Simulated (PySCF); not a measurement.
**NS (Mononitrogen monosulfide): UPBE0/cc-pVTZ**

What is the vertical doublet–quartet gap of NS (Mononitrogen monosulfide) at UPBE0/cc-pVTZ? 

The results are computed with PySCF 2.14.0.

4 further runs of the same task are left out: 4 set aside as unsound or not needed.

**Measured values to compare with.**

NIST CCCBDB quotes, for the gas: dipole moment 1.81 D.

The runs below are set against these values where they give the same quantity.

## Step 1: The structure to begin with

The species is NS (2 atoms), meant as a doublet with charge 0. SMILES: `[N]=S`. The shape is that of a PBE0-D4/def2-TZVP optimisation.

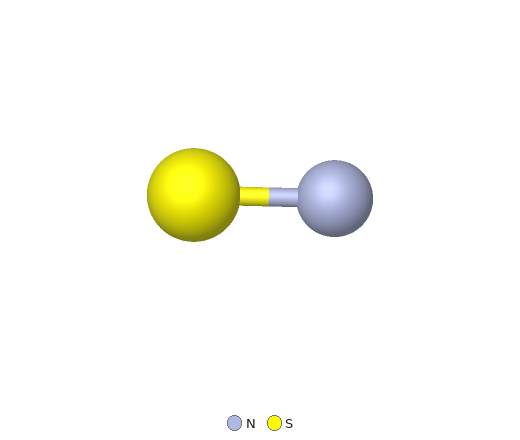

The structure, seen from a chosen angle (nitrogen light blue, sulfur yellow).

## Step 2: A single-point energy at UPBE0/cc-pVTZ

geometry.xyz

```xyz
2
NS
N      0.000000     0.000000    -0.011220
S      0.000000     0.000000     1.474400
```

input.py

```python
from pyscf import gto, dft

mol = gto.Mole()
mol.atom = 'geometry.xyz'
mol.verbose = 4
mol.charge = 0
mol.basis = 'cc-pvtz'
mol.spin = 1
mol.max_memory = 1860
mol.build()

mf = dft.UKS(mol, xc='pbe0')
mf.grids.level = 5
mf.conv_tol = 1e-10
mf.kernel()
if not mf.converged:
    mf = mf.newton().run(mf.mo_coeff, mf.mo_occ)

e_tot = mf.e_tot
print('Final energy', e_tot)
```

Launch:

```bash
$ OMP_NUM_THREADS=1 python input.py
```

Output:

```text
PySCF version 2.14.0

[INPUT] num. atoms = 2
[INPUT] num. electrons = 23
[INPUT] charge = 0
[INPUT] spin (= nelec alpha-beta = 2S) = 1
[INPUT] symmetry False subgroup None
[INPUT] Mole.unit = angstrom
[INPUT] Symbol           X                Y                Z      unit          X                Y                Z       unit  Magmom
[INPUT]  1 N      0.000000000000   0.000000000000  -0.011220000000 AA    0.000000000000   0.000000000000  -0.021202727118 Bohr   0.0
[INPUT]  2 S      0.000000000000   0.000000000000   1.474400000000 AA    0.000000000000   0.000000000000   2.786212198059 Bohr   0.0

nuclear repulsion = 39.8943522724788
number of shells = 18
number of NR pGTOs = 101
number of NR cGTOs = 64
basis = cc-pvtz
ecp = {}

******** <class 'pyscf.dft.uks.UKS'> ********
method = UKS
initial guess = minao
damping factor = 0
level_shift factor = 0
DIIS = <class 'pyscf.scf.diis.CDIIS'>
diis_start_cycle = 1
diis_space = 8
diis_damp = 0
SCF conv_tol = 1e-10
SCF conv_tol_grad = None
SCF max_cycles = 50
direct_scf = True
direct_scf_tol = 1e-13
number electrons alpha = 12  beta = 11
XC library pyscf.dft.libxc version 7.0.0
    S. Lehtola, C. Steigemann, M. J.T. Oliveira, and M. A.L. Marques.,  SoftwareX 7, 1–5 (2018)
XC functionals = pbe0
radial grids:
    Treutler-Ahlrichs [JCP 102, 346 (1995); DOI:10.1063/1.469408] (M4) radial grids

becke partition: Becke, JCP 88, 2547 (1988); DOI:10.1063/1.454033
pruning grids: <function nwchem_prune>
grids dens level: 5
symmetrized grids: False
atomic radii adjust function: <function treutler_atomic_radii_adjust>
small_rho_cutoff = 0
Set gradient conv threshold to 1e-05
tot grids = 85168
init E= -452.844291577474

[... the frontier-level lines of each cycle are left out ...]



cycle= 1 E= -452.679980074875  delta_E= 0.164  |g|= 0.161  |ddm|= 1.09
cycle= 2 E= -452.620912365635  delta_E= 0.0591  |g|= 0.383  |ddm|= 0.294
cycle= 3 E= -452.695550953095  delta_E= -0.0746  |g|= 0.0232  |ddm|= 0.199
cycle= 4 E= -452.695862961783  delta_E= -0.000312  |g|= 0.00942  |ddm|= 0.0231
cycle= 5 E= -452.6959412828  delta_E= -7.83e-05  |g|= 0.00297  |ddm|= 0.0111
cycle= 6 E= -452.695961664681  delta_E= -2.04e-05  |g|= 0.0017  |ddm|= 0.00523
cycle= 7 E= -452.695973211309  delta_E= -1.15e-05  |g|= 0.000866  |ddm|= 0.00458
cycle= 8 E= -452.69597879911  delta_E= -5.59e-06  |g|= 0.000493  |ddm|= 0.00399
cycle= 9 E= -452.695980481793  delta_E= -1.68e-06  |g|= 0.000194  |ddm|= 0.0026
cycle= 10 E= -452.6959807208  delta_E= -2.39e-07  |g|= 3.06e-05  |ddm|= 0.00122
cycle= 11 E= -452.695980723154  delta_E= -2.35e-09  |g|= 8.03e-06  |ddm|= 9.37e-05
cycle= 12 E= -452.695980723226  delta_E= -7.25e-11  |g|= 3.31e-06  |ddm|= 1.37e-05
Extra cycle  E= -452.695980723211  delta_E= 1.57e-11  |g|= 7.09e-06  |ddm|= 5.33e-06
converged SCF energy = -452.695980723211  <S^2> = 0.75797676  2S+1 = 2.0079609
Final energy -452.69598072321054
```

Wall time 8.4 s (1 thread of Arm Neoverse V1, shared host); peak memory 0.31 GiB.

## Step 3: The quartet at the same level

run.py

```python
from pyscf import gto, dft

mol = gto.Mole()
mol.atom = '''
N      0.000000     0.000000    -0.021203
S      0.000000     0.000000     2.786212
'''
mol.unit = 'bohr'
mol.max_memory = 1860
mol.charge = 0
mol.spin = 3
mol.basis = 'cc-pvtz'
mol.verbose = 4
mol.build()

mf = dft.UKS(mol)
mf.xc = 'pbe0'
mf.grids.level = 5
mf.conv_tol = 1e-10
mf.kernel()
if not mf.converged:
    mf = mf.newton().run(mf.mo_coeff, mf.mo_occ)

e_tot = mf.e_tot
print(f'total energy: {e_tot:.8f} hartree')
```

Launch:

```bash
$ OMP_NUM_THREADS=1 python run.py
```

Output:

```text
PySCF version 2.14.0

[INPUT] num. atoms = 2
[INPUT] num. electrons = 23
[INPUT] charge = 0
[INPUT] spin (= nelec alpha-beta = 2S) = 3
[INPUT] symmetry False subgroup None
[INPUT] Mole.unit = bohr
[INPUT] Symbol           X                Y                Z      unit          X                Y                Z       unit  Magmom
[INPUT]  1 N      0.000000000000   0.000000000000  -0.011220144403 AA    0.000000000000   0.000000000000  -0.021203000000 Bohr   0.0
[INPUT]  2 S      0.000000000000   0.000000000000   1.474399895192 AA    0.000000000000   0.000000000000   2.786212000000 Bohr   0.0

nuclear repulsion = 39.8943512092085
number of shells = 18
number of NR pGTOs = 101
number of NR cGTOs = 64
basis = cc-pvtz
ecp = {}

******** <class 'pyscf.dft.uks.UKS'> ********
method = UKS
initial guess = minao
damping factor = 0
level_shift factor = 0
DIIS = <class 'pyscf.scf.diis.CDIIS'>
diis_start_cycle = 1
diis_space = 8
diis_damp = 0
SCF conv_tol = 1e-10
SCF conv_tol_grad = None
SCF max_cycles = 50
direct_scf = True
direct_scf_tol = 1e-13
number electrons alpha = 13  beta = 10
XC library pyscf.dft.libxc version 7.0.0
    S. Lehtola, C. Steigemann, M. J.T. Oliveira, and M. A.L. Marques.,  SoftwareX 7, 1–5 (2018)
XC functionals = pbe0
radial grids:
    Treutler-Ahlrichs [JCP 102, 346 (1995); DOI:10.1063/1.469408] (M4) radial grids

becke partition: Becke, JCP 88, 2547 (1988); DOI:10.1063/1.454033
pruning grids: <function nwchem_prune>
grids dens level: 5
symmetrized grids: False
atomic radii adjust function: <function treutler_atomic_radii_adjust>
small_rho_cutoff = 0
Set gradient conv threshold to 1e-05
tot grids = 85168
init E= -452.844291511093
[... the frontier-level lines of each cycle are left out ...]


cycle= 1 E= -452.550398766578  delta_E= 0.294  |g|= 0.125  |ddm|= 1.15


cycle= 2 E= -452.559999210428  delta_E= -0.0096  |g|= 0.0979  |ddm|= 0.199


cycle= 3 E= -452.561518380023  delta_E= -0.00152  |g|= 0.0831  |ddm|= 0.101


cycle= 4 E= -452.565126286496  delta_E= -0.00361  |g|= 0.0247  |ddm|= 0.0556


cycle= 5 E= -452.565500405007  delta_E= -0.000374  |g|= 0.0042  |ddm|= 0.0211


cycle= 6 E= -452.565515633568  delta_E= -1.52e-05  |g|= 0.00192  |ddm|= 0.00515


cycle= 7 E= -452.565519545294  delta_E= -3.91e-06  |g|= 0.000546  |ddm|= 0.00249


cycle= 8 E= -452.565520022148  delta_E= -4.77e-07  |g|= 0.000106  |ddm|= 0.00114


cycle= 9 E= -452.56552004202  delta_E= -1.99e-08  |g|= 5.54e-05  |ddm|= 0.000243


cycle= 10 E= -452.565520044263  delta_E= -2.24e-09  |g|= 6.02e-06  |ddm|= 6.39e-05


cycle= 11 E= -452.565520044315  delta_E= -5.24e-11  |g|= 2.09e-06  |ddm|= 1.09e-05


Extra cycle  E= -452.565520044311  delta_E= 4.32e-12  |g|= 3.78e-06  |ddm|= 3.53e-06
converged SCF energy = -452.565520044311  <S^2> = 3.7668444  2S+1 = 4.0084134
total energy: -452.56552004 hartree
```

Run time: 7.8 s. Hardware: 1 thread of Arm Neoverse V1, shared host; peak memory 0.31 GiB.

## Step 4: Results

Level: UPBE0/cc-pVTZ.

| quantity | value |
| --- | --- |
| doublet: total energy | -452.69598 Eh |
| doublet: dipole moment | 1.79 D |
| doublet: HOMO energy (highest over α and β) | -6.25 eV |
| doublet: LUMO energy (lowest over α and β) | -3.51 eV |
| doublet: ⟨S²⟩ | 0.758 |
| quartet: total energy | -452.56552 Eh |
| quartet: dipole moment | 0.26 D |
| quartet: HOMO energy (highest over α and β) | -6.63 eV |
| quartet: ⟨S²⟩ | 3.767 |
| vertical energy of the quartet above the doublet | 3.550 eV |

In words: At this shape the quartet lies 3.55 eV (82 kcal/mol) above the doublet. Experiment gives 1.81 D for the dipole moment (NIST CCCBDB), so the computed value is 0.02 D (1.0 %) too low.
